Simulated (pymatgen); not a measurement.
# Indexing a cubic powder pattern

The plot shows the powder lines of a cubic crystal, for X-rays of 0.1173 Å. The first six lines stand at 2θ = 2.44°, 2.81°, 3.98°, 4.67°, 4.88° and 5.63°. What is the lattice, and how long is the edge of its cell?

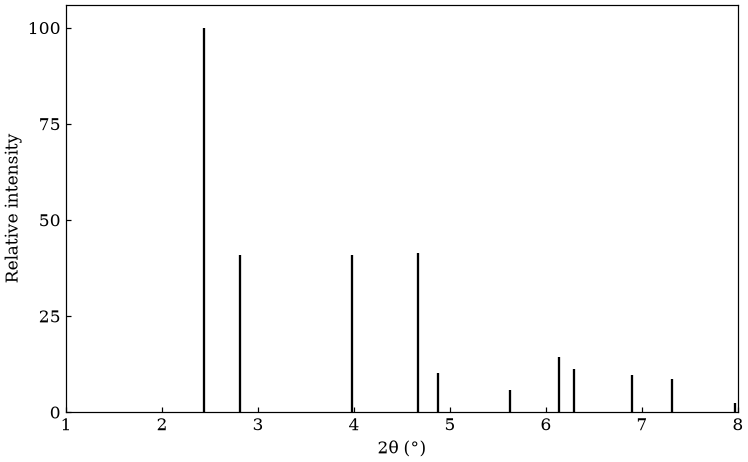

## Working

For a cubic cell sin² θ = λ²(h² + k² + l²)/(4a²), so the values of sin² θ stand to each other as sums of three squares. Divided by the first they become whole only when multiplied by 3:

```
2θ (°)   sin² θ  ratio to the first  × 3  hkl  a (Å)
  2.44  0.00045               1.000    3  111  4.771
  2.81  0.00060               1.326    4  200  4.784
  3.98  0.00121               2.660    8  220  4.777
  4.67  0.00166               3.662   11  311  4.774
  4.88  0.00181               3.998   12  222  4.772
  5.63  0.00241               5.321   16  400  4.777
```

The sums 3, 4, 8, 11, 12, 16 belong to indices that are all even or all odd ((111), (200), (220), (311), (222), (400)), which marks a face-centred lattice. Each line then gives a = λ√(h² + k² + l²)/(2 sin θ); the mean is 4.776 Å. The pattern is a simulation for BAs, whose cell in it measures 4.777 Å. Lines under 0.5 % of the strongest are left out.

Cost of the run (pymatgen, X-ray powder pattern, BAs): 1.1 s of wall time on 1 thread of AMD EPYC 9R45 (Zen 5), shared host.
